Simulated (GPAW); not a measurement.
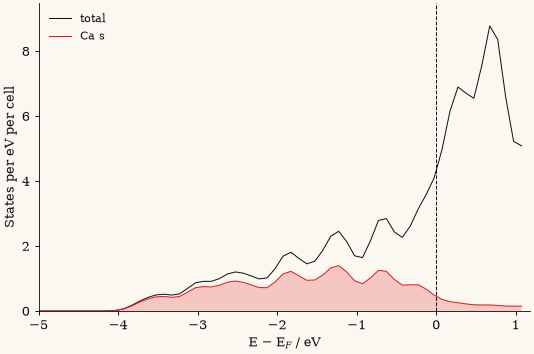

Density of states. Energies are counted from the Fermi level. The partial curves are projected on the PAW projector functions; they sum to less than the total at higher energies, where shells that weren't projected contribute.

System: a slab of Ca, 3 atoms in the cell, the (0 0 1) slab of Ca, cut from the database cell, not relaxed.

```
Ca
1.0
     3.92623    0.00000    0.00000
    -1.94676    3.40961    0.00000
     0.00000    0.00000   21.50911
Ca
3
Direct
  0.16441 0.83559 0.34869
  0.83559 0.16441 0.50000
  0.16441 0.83559 0.65131
```

Computed with GPAW: SOGGA, PAW data sets generated in the run's folder for this functional, no spin polarisation, no spin-orbit coupling, 8×8×1 k mesh in the self-consistent step, 450 eV cutoff, Fermi-Dirac smearing of 0.05 eV.

### What is the density of states at the Fermi level?

It is a metal. The density of states is about 4.4 per eV and cell at the Fermi level (mean within 0.1 eV) and changes fast nearby: within 0.3 eV it runs from 2.7 to 6.9 per eV and cell.

The density of states was taken on a 12×12×1 mesh with a broadening of 0.2 eV.

Cost: the GPAW run behind this (3 atoms in its input) needed 76 s (wall time) on one thread of AMD EPYC 9R45 (Zen 5). The host was shared, so the time is rough.
